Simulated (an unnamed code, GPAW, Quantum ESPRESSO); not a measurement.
# Bands by layer and vacuum level of the (010) face of P (16-atom slab), part 4 of 7

Wanted: the bands by layer, the work function or ionisation potential, and valence spectra of the (010) face of P (16-atom slab).

What experiments report for this system:
- Relaxation, buckling: height difference between P1 and P2 top surface atoms: 0.05 Å (photoelectron diffraction; cleaved commercial single crystal in vacuum; uncertainty equals the value, consistent with zero; only subtle R-factor improvement, several local minima). “Surface Structure Determination of Black Phosphorus Using Photoelectron Diffraction”, 2015, arxiv:1511.02668.

unnamed code, Quantum ESPRESSO 7.5 and GPAW 26.7.0; DFT, PBEsol, plane-wave PAW, default files, scalar-relativistic (the session's first sound run).

So far, work function, upper face (eV): step 3 (relaxing the atoms, PBEsol) 4.46; step 4 (bands by layer, PBEsol) 4.42; step 6 (Quantum ESPRESSO: planar potential) 4.42.

### 7. Projected DOS and spectra

Level of this step: DFT, PBEsol, plane waves, ultrasoft GBRV pseudopotentials, scalar-relativistic (Quantum ESPRESSO).

projwfc.x splits the states by atom and shell, which the spectra need, since each shell has its own cross section.

Contents of projwfc.in:

```
&projwfc
  prefix = 'pes'
  outdir = './tmp'
  filpdos = 'pes'
  ngauss = 0
  degauss = 0.00882
  DeltaE = 0.05
  Emin = -26.24
  Emax = 15.76
/
```

Command:

```
$ OMP_NUM_THREADS=1 mpirun -n 8 projwfc.x -in projwfc.in > projwfc.out
```

What it wrote:

```text
[banner, memory and clock lines left out]
Program PROJWFC v.7.5 starts

          URL

     ./tmp/pes.save/

     IMPORTANT: XC functional enforced from input :
     Exchange-correlation= PBESOL
                           (   1   4  10   8   0   0   0)
     Any further DFT definition will be discarded
     Please, verify this is what you really want

     negative rho (up, down):  2.453E-04 0.000E+00

     Gaussian broadening (read from input): ngauss,degauss=   0    0.008820

     Calling projwave ....
     one sub-group per band group will be used

     linear algebra parallelized on   4 procs

  Problem Sizes
  natomwfc =           64
  nx       =           32
  nbnd     =           57
  nkstot   =           20
  npwx     =         1850
  nkb      =          288

     Atomic states used for projection
     (read from pseudopotential files):

     state #   1: atom   1 (P  ), wfc  1 (l=0 m= 1)
     state #   2: atom   1 (P  ), wfc  2 (l=1 m= 1)
     state #   3: atom   1 (P  ), wfc  2 (l=1 m= 2)
     state #   4: atom   1 (P  ), wfc  2 (l=1 m= 3)
     state #   5: atom   2 (P  ), wfc  1 (l=0 m= 1)
     state #   6: atom   2 (P  ), wfc  2 (l=1 m= 1)
     state #   7: atom   2 (P  ), wfc  2 (l=1 m= 2)
     state #   8: atom   2 (P  ), wfc  2 (l=1 m= 3)
     state #   9: atom   3 (P  ), wfc  1 (l=0 m= 1)
     state #  10: atom   3 (P  ), wfc  2 (l=1 m= 1)
     state #  11: atom   3 (P  ), wfc  2 (l=1 m= 2)
     state #  12: atom   3 (P  ), wfc  2 (l=1 m= 3)
     state #  13: atom   4 (P  ), wfc  1 (l=0 m= 1)
     state #  14: atom   4 (P  ), wfc  2 (l=1 m= 1)
     state #  15: atom   4 (P  ), wfc  2 (l=1 m= 2)
     state #  16: atom   4 (P  ), wfc  2 (l=1 m= 3)
[...]
state #  57: atom  15 (P  ), wfc  1 (l=0 m= 1)
     state #  58: atom  15 (P  ), wfc  2 (l=1 m= 1)
     state #  59: atom  15 (P  ), wfc  2 (l=1 m= 2)
     state #  60: atom  15 (P  ), wfc  2 (l=1 m= 3)
     state #  61: atom  16 (P  ), wfc  1 (l=0 m= 1)
     state #  62: atom  16 (P  ), wfc  2 (l=1 m= 1)
     state #  63: atom  16 (P  ), wfc  2 (l=1 m= 2)
     state #  64: atom  16 (P  ), wfc  2 (l=1 m= 3)

 k =   0.0000000000  0.0000000000  0.0000000000
==== e(   1) =   -12.16473 eV ====
     psi = 0.095*[#  25]+0.095*[#  29]+0.095*[#  33]+0.095*[#  37]+0.090*[#  17]
          +0.090*[#  21]+0.090*[#  41]+0.090*[#  45]+0.026*[#   9]+0.026*[#  13]
          +0.026*[#  49]+0.026*[#  53]+0.019*[#   1]+0.019*[#   5]+0.019*[#  57]
          +0.019*[#  61]+0.007*[#  18]+0.007*[#  22]+0.007*[#  42]+0.007*[#  46]
          +0.004*[#  26]+0.004*[#  30]+0.004*[#  34]+0.004*[#  38]+0.003*[#   2]
          +0.003*[#   6]+0.003*[#  58]+0.003*[#  62]+0.002*[#  28]+0.002*[#  32]
          +0.002*[#  36]+0.002*[#  40]+0.002*[#  20]+0.002*[#  24]+0.002*[#  44]
          +0.002*[#  48]
    |psi|^2 = 0.998
==== e(   2) =   -12.09237 eV ====
     psi = 0.064*[#   9]+0.064*[#  13]+0.064*[#  49]+0.064*[#  53]+0.061*[#  17]
          +0.061*[#  21]+0.061*[#  41]+0.061*[#  45]+0.053*[#   1]+0.053*[#   5]
          +0.053*[#  57]+0.053*[#  61]+0.045*[#  25]+0.045*[#  29]+0.045*[#  33]
          +0.045*[#  37]+0.011*[#  26]+0.011*[#  30]+0.011*[#  34]+0.011*[#  38]
          +0.007*[#   2]+0.007*[#   6]+0.007*[#  58]+0.007*[#  62]+0.002*[#  10]
          +0.002*[#  14]+0.002*[#  50]+0.002*[#  54]+0.002*[#  18]+0.002*[#  22]
          +0.002*[#  42]+0.002*[#  46]+0.001*[#  12]+0.001*[#  16]+0.001*[#  20]
          +0.001*[#  24]+0.001*[#  44]+0.001*[#  48]+0.001*[#  52]+0.001*[#  56]
          +0.001*[#   4]+0.001*[#   8]+0.001*[#  28]+0.001*[#  32]+0.001*[#  36]
          +0.001*[#  40]+0.001*[#  60]+0.001*[#  64]
    |psi|^2 = 0.998
==== e(   3) =   -11.98482 eV ====
     psi = 0.089*[#   1]+0.089*[#   5]+0.089*[#  57]+0.089*[#  61]+0.085*[#   9]
          +0.085*[#  13]+0.085*[#  49]+0.085*[#  53]+0.025*[#  25]+0.025*[#  29]
          +0.025*[#  33]+0.025*[#  37]+0.015*[#  17]+0.015*[#  21]+0.015*[#  41]
[...]
+0.002*[#  64]
    |psi|^2 = 0.998
==== e(   4) =   -11.93920 eV ====
     psi = 0.055*[#   1]+0.055*[#   5]+0.055*[#  57]+0.055*[#  61]+0.053*[#  25]
[...]
+0.001*[#  16]+0.001*[#  52]+0.001*[#  56]
    |psi|^2 = 0.998
==== e(   5) =    -9.66960 eV ====
     psi = 0.074*[#  17]+0.074*[#  21]+0.074*[#  41]+0.074*[#  45]+0.071*[#  25]
[...]
+0.001*[#   6]+0.001*[#  58]+0.001*[#  62]
    |psi|^2 = 0.995
==== e(   6) =    -9.49549 eV ====
     psi = 0.062*[#   1]+0.062*[#   5]+0.062*[#  57]+0.062*[#  61]+0.052*[#   9]
[...]
+0.004*[#   2]+0.004*[#   6]+0.004*[#  58]+0.004*[#  62]
    |psi|^2 = 0.994
==== e(   7) =    -9.25603 eV ====
     psi = 0.078*[#   9]+0.078*[#  13]+0.078*[#  49]+0.078*[#  53]+0.075*[#   1]
[...]
+0.003*[#  28]+0.003*[#  32]+0.003*[#  36]+0.003*[#  40]
    |psi|^2 = 0.993
==== e(   8) =    -9.14197 eV ====
     psi = 0.060*[#  17]+0.060*[#  21]+0.060*[#  25]+0.060*[#  29]+0.060*[#  33]
[...]
+0.002*[#  26]+0.002*[#  30]+0.002*[#  34]+0.002*[#  38]
    |psi|^2 = 0.993
==== e(   9) =    -5.85573 eV ====
     psi = 0.073*[#  25]+0.073*[#  29]+0.073*[#  33]+0.073*[#  37]+0.072*[#  17]
[...]
+0.001*[#  14]+0.001*[#  50]+0.001*[#  54]
    |psi|^2 = 0.992
==== e(  10) =    -5.80963 eV ====
     psi = 0.051*[#  17]+0.051*[#  21]+0.051*[#  41]+0.051*[#  45]+0.044*[#  25]
[...]
+0.005*[#  14]+0.005*[#  50]+0.005*[#  54]
    |psi|^2 = 0.992
==== e(  11) =    -5.74334 eV ====
     psi = 0.071*[#   9]+0.071*[#  13]+0.071*[#  49]+0.071*[#  53]+0.071*[#   1]
[...]
+0.002*[#  30]+0.002*[#  34]+0.002*[#  38]
    |psi|^2 = 0.993
==== e(  12) =    -5.72272 eV ====
     psi = 0.047*[#   1]+0.047*[#   5]+0.047*[#  57]+0.047*[#  61]+0.046*[#   9]
[...]
+0.008*[#  30]+0.008*[#  34]+0.008*[#  38]
    |psi|^2 = 0.993
==== e(  13) =    -3.28879 eV ====
     psi = 0.090*[#  26]+0.090*[#  30]+0.090*[#  34]+0.090*[#  38]+0.075*[#  18]
[...]
|psi|^2 = 0.987
==== e(  14) =    -3.05744 eV ====
     psi = 0.076*[#  10]+0.076*[#  14]+0.076*[#  50]+0.076*[#  54]+0.066*[#  18]
[...]
+0.001*[#  53]
    |psi|^2 = 0.984
==== e(  15) =    -2.69144 eV ====
     psi = 0.058*[#   2]+0.058*[#   6]+0.058*[#  10]+0.058*[#  14]+0.058*[#  50]
[...]
|psi|^2 = 0.982
==== e(  16) =    -2.35328 eV ====
     psi = 0.060*[#   2]+0.060*[#   6]+0.060*[#  58]+0.060*[#  62]+0.045*[#  12]
[...]
+0.002*[#   8]+0.002*[#  60]+0.002*[#  64]
    |psi|^2 = 0.979
[...]
+0.001*[#  54]
[...]
+0.001*[#   6]+0.001*[#  58]+0.001*[#  62]
[...]
+0.001*[#  53]
[...]
+0.001*[#  30]+0.001*[#  34]+0.001*[#  38]
[...]
+0.004*[#  20]+0.004*[#  24]+0.004*[#  44]+0.004*[#  48]
[...]
+0.002*[#  14]+0.002*[#  50]+0.002*[#  54]
[...]
+0.017*[#  63]
[...]
+0.051*[#  63]
[...]
+0.015*[#  47]
[...]
+0.056*[#  47]
[...]
+0.020*[#  55]
[...]
+0.049*[#  47]
[...]
+0.004*[#  61]
[...]
+0.019*[#  39]
[...]
+0.053*[#  63]
[...]
+0.001*[#  10]+0.001*[#  14]+0.001*[#  50]+0.001*[#  54]
[...]
+0.002*[#  25]+0.002*[#  29]+0.002*[#  33]+0.002*[#  37]
[...]
+0.001*[#   9]+0.001*[#  13]+0.001*[#  49]+0.001*[#  53]
[...]
+0.003*[#   1]+0.003*[#   5]+0.003*[#  57]+0.003*[#  61]
[...]
+0.006*[#   8]+0.006*[#  60]+0.006*[#  64]
[...]
+0.004*[#  12]+0.004*[#  16]+0.004*[#  52]+0.004*[#  56]
[...]
+0.002*[#  10]+0.002*[#  14]+0.002*[#  50]+0.002*[#  54]
[...]
+0.001*[#  30]+0.001*[#  34]+0.001*[#  38]
[...]
+0.001*[#  52]+0.001*[#  56]+0.001*[#  58]+0.001*[#  62]
[...]
+0.001*[#  53]
[...]
+0.002*[#  17]+0.002*[#  21]+0.002*[#  41]+0.002*[#  45]
[...]
+0.003*[#  14]+0.003*[#  50]+0.003*[#  54]
[...]
+0.001*[#   9]+0.001*[#  13]+0.001*[#  49]+0.001*[#  53]
[...]
+0.007*[#  57]+0.007*[#  61]
[...]
+0.018*[#  63]
[...]
+0.001*[#  56]+0.001*[#  58]+0.001*[#  62]
[...]
k =   0.0000000000  0.1262149963  0.0000000000
[...]
+0.001*[#   4]+0.001*[#   8]+0.001*[#  60]+0.001*[#  64]
[...]
+0.002*[#  22]+0.002*[#  42]+0.002*[#  46]
[...]
+0.003*[#   2]+0.003*[#   6]+0.003*[#  58]+0.003*[#  62]
[...]
+0.003*[#  34]+0.003*[#  38]+0.004*[#  50]+0.004*[#  54]
[...]
+0.007*[#  34]+0.007*[#  38]
[...]
+0.001*[#  41]+0.001*[#  45]
[...]
k =   0.0000000000  0.2524299926  0.0000000000
[...]
+0.001*[#  22]+0.001*[#  42]+0.001*[#  46]
[...]
+0.004*[#  14]+0.004*[#  50]+0.004*[#  54]
[...]
+0.004*[#   6]+0.004*[#  58]+0.004*[#  62]
[...]
+0.006*[#  30]+0.006*[#  34]+0.006*[#  38]
[...]
+0.004*[#  22]+0.004*[#  42]+0.004*[#  46]
[...]
+0.011*[#  14]+0.011*[#  50]+0.011*[#  54]
[...]
+0.002*[#  13]+0.002*[#  49]+0.002*[#  53]
[...]
+0.011*[#  47]
[...]
+0.001*[#  21]+0.001*[#  41]+0.001*[#  45]
[...]
+0.044*[#  47]
[...]
+0.030*[#  5
[... cut ...]
[#  28]+0.010*[#  32]+0.010*[#  36]
[...]
+0.002*[#  54]
[...]
+0.002*[#  54]
[...]
+0.002*[#  40]
[...]
+0.002*[#  40]
[...]
+0.001*[#  54]
[...]
+0.001*[#  54]
[...]
+0.004*[#  26]+0.004*[#  30]+0.004*[#  34]+0.004*[#  38]
    |psi|^2 = 0.986
==== e(  21) =    -2.08123 eV ====
     psi = 0.041*[#  12]+0.041*[#  16]+0.041*[#  52]+0.041*[#  56]+0.039*[#  11]
[...]
+0.001*[#  18]+0.001*[#  22]+0.001*[#  42]+0.001*[#  46]
    |psi|^2 = 0.986
==== e(  22) =    -2.08123 eV ====
     psi = 0.041*[#  12]+0.041*[#  16]+0.041*[#  52]+0.041*[#  56]+0.039*[#  11]
[...]
+0.001*[#  18]+0.001*[#  22]+0.001*[#  42]+0.001*[#  46]
    |psi|^2 = 0.986
==== e(  23) =    -1.93187 eV ====
     psi = 0.030*[#  20]+0.030*[#  24]+0.030*[#  44]+0.030*[#  48]+0.029*[#  19]
[...]
+0.004*[#  10]+0.004*[#  14]+0.004*[#  50]+0.004*[#  54]
    |psi|^2 = 0.987
==== e(  24) =    -1.93187 eV ====
     psi = 0.030*[#  20]+0.030*[#  24]+0.030*[#  44]+0.030*[#  48]+0.029*[#  19]
[...]
+0.004*[#  10]+0.004*[#  14]+0.004*[#  50]+0.004*[#  54]
    |psi|^2 = 0.987
==== e(  25) =    -1.47652 eV ====
     psi = 0.036*[#  28]+0.036*[#  32]+0.036*[#  36]+0.036*[#  40]+0.032*[#  20]
[...]
+0.002*[#  51]+0.002*[#  55]+0.002*[#  58]+0.002*[#  62]
    |psi|^2 = 0.986
==== e(  26) =    -1.47652 eV ====
     psi = 0.036*[#  28]+0.036*[#  32]+0.036*[#  36]+0.036*[#  40]+0.032*[#  20]
[...]
+0.002*[#  51]+0.002*[#  55]+0.002*[#  58]+0.002*[#  62]
    |psi|^2 = 0.986
==== e(  27) =    -1.27102 eV ====
     psi = 0.035*[#   4]+0.035*[#   8]+0.035*[#  60]+0.035*[#  64]+0.026*[#  10]
[...]
+0.011*[#   2]+0.011*[#   6]+0.011*[#  58]+0.011*[#  62]+0.010*[#  25]
          +0.010*[#  29]+0.010*[#  33]+0.010*[#  37]+0.009*[#  11]+0.009*[#  15]
          +0.009*[#  17]+0.009*[#  21]+0.009*[#  41]+0.009*[#  45]+0.009*[#  51]
          +0.009*[#  55]+0.005*[#  19]+0.005*[#  23]+0.005*[#  43]+0.005*[#  47]
          +0.004*[#  26]+0.004*[#  30]+0.004*[#  34]+0.004*[#  38]
    |psi|^2 = 0.984
==== e(  28) =    -1.27102 eV ====
     psi = 0.035*[#   4]+0.035*[#   8]+0.035*[#  60]+0.035*[#  64]+0.026*[#  10]
          +0.026*[#  14]+0.026*[#  50]+0.026*[#  54]+0.024*[#  28]+0.024*[#  32]
          +0.024*[#  36]+0.024*[#  40]+0.021*[#  12]+0.021*[#  16]+0.021*[#  52]
          +0.021*[#  56]+0.019*[#   3]+0.019*[#   7]+0.019*[#  18]+0.019*[#  22]
          +0.019*[#  42]+0.019*[#  46]+0.019*[#  59]+0.019*[#  63]+0.015*[#   1]
          +0.015*[#   5]+0.015*[#
```

Numbers from this step:

```
share of occupied states in no projected shell : 0.0155 of the occupied states in the window
```

The DOS has structure finer than the step of the table below, so its rows give means over 1 eV, whole bins alone (the curve runs from -16.2 to 1.96 eV). Peaks (eV: height): total -9.7: 8.99, -5.7: 12.1, -4.0: 12.7, -3.5: 10.8, -2.4: 9.88, -1.8: 12.5, 1.4: 10.6; P 3p -6.3: 7.39, -5.7: 11.0, -4.0: 11.0, -3.5: 9.67, -2.4: 8.25, -1.8: 10.4, 1.4: 7.72; P 3s -15.0: 3.64, -14.4: 3.47, -13.6: 4.34, -13.0: 6.52, -12.4: 4.81, -10.3: 5.33, -9.7: 5.58.

The DOS by E, zero at the top of the filled bands on the mesh; means over each step; values in states/eV/cell:

```tsv
E (eV)	total	P 3p	P 3s
-15	3.06	0.730	2.32
-14	4.31	1.19	3.11
-13	5.42	1.43	3.97
-12	2.33	0.635	1.68
-11	1.47	0.560	0.897
-10	6.95	2.68	4.21
-9	3.26	1.40	1.83
-8	1.80	0.870	0.907
-7	3.74	2.79	0.904
-6	8.36	7.51	0.716
-5	7.50	6.22	1.16
-4	9.57	8.35	1.03
-3	7.74	6.74	0.790
-2	9.51	7.90	1.35
-1	3.82	3.20	0.493
0	1.31	1.03	0.174
1	8.15	5.82	1.21
```

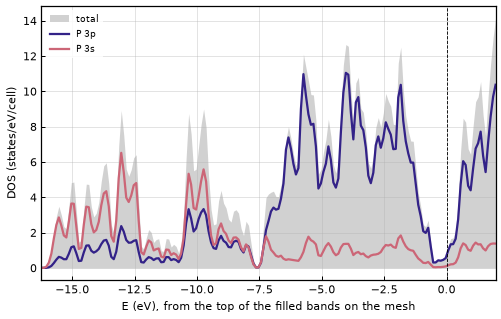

DOS, plotted against E.

(Part 4 of 7 ends here.)

[Logs are printed without paths, hosts, clocks, repeated set-up lines and the standing remarks that a program may print on its own settings, such as how far it seeks lower states.]

[Hosts, paths, dates, database ids (printed as entryN), source tags and the programs' standing remarks are cut or masked in the printed files.]

[Maps of the electrostatic potential energy from the unnamed code leave out the sawtooth potential of an applied field or a dipole correction, so their vacuum need not be flat; work functions include it.]
